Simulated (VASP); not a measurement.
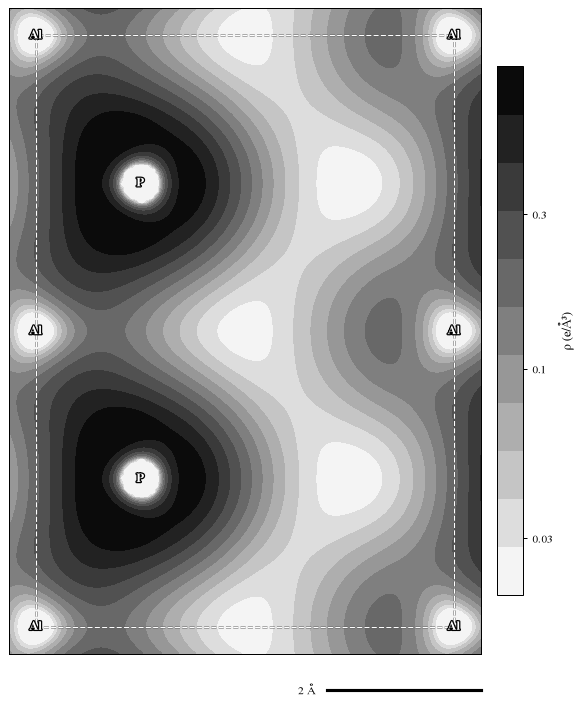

Figure. AlP. Valence pseudo-density on the (011) plane of the conventional cell.

Space group F-43m.

Theory: VASP 6.6.1, Kohn-Sham DFT of a periodic cell, PBEsol, VASP PAW PBE potentials, recommended.

Core electrons are frozen (PAW), and the valence fields are smoothed inside the atomic spheres.

```yaml
crystal:
  lattice:
    - [5.45100, 0.00000, 0.00000]
    - [0.00000, 0.00000, -5.45100]
    - [0.00000, 5.45100, 0.00000]
  atoms:
    - { symbol: Al, position: [0.50000, 0.50000, 0.00000] }
    - { symbol: Al, position: [0.00000, 0.50000, 0.50000] }
    - { symbol: Al, position: [0.00000, 0.00000, 0.00000] }
    - { symbol: Al, position: [0.50000, 0.00000, 0.50000] }
    - { symbol: P, position: [0.25000, 0.75000, 0.25000] }
    - { symbol: P, position: [0.75000, 0.75000, 0.75000] }
    - { symbol: P, position: [0.75000, 0.25000, 0.25000] }
    - { symbol: P, position: [0.25000, 0.25000, 0.75000] }
```

Interpret the plot.

The plane passes through Al and P nuclei. Al–P (2.36 Å): the density is about 0.51 e/Å³ at the midpoint. Between the atoms the lowest density in this plane is 0.02 e/Å³.

Run time: the PBEsol single point behind this (2 atoms in its input) took 1.9 s of wall time on 4 MPI ranks of Intel Xeon Platinum 8488C (Sapphire Rapids). Launch command: `mpirun -np 4 vasp_std > vasp.out`. The host was shared with other jobs, which can slow a run.
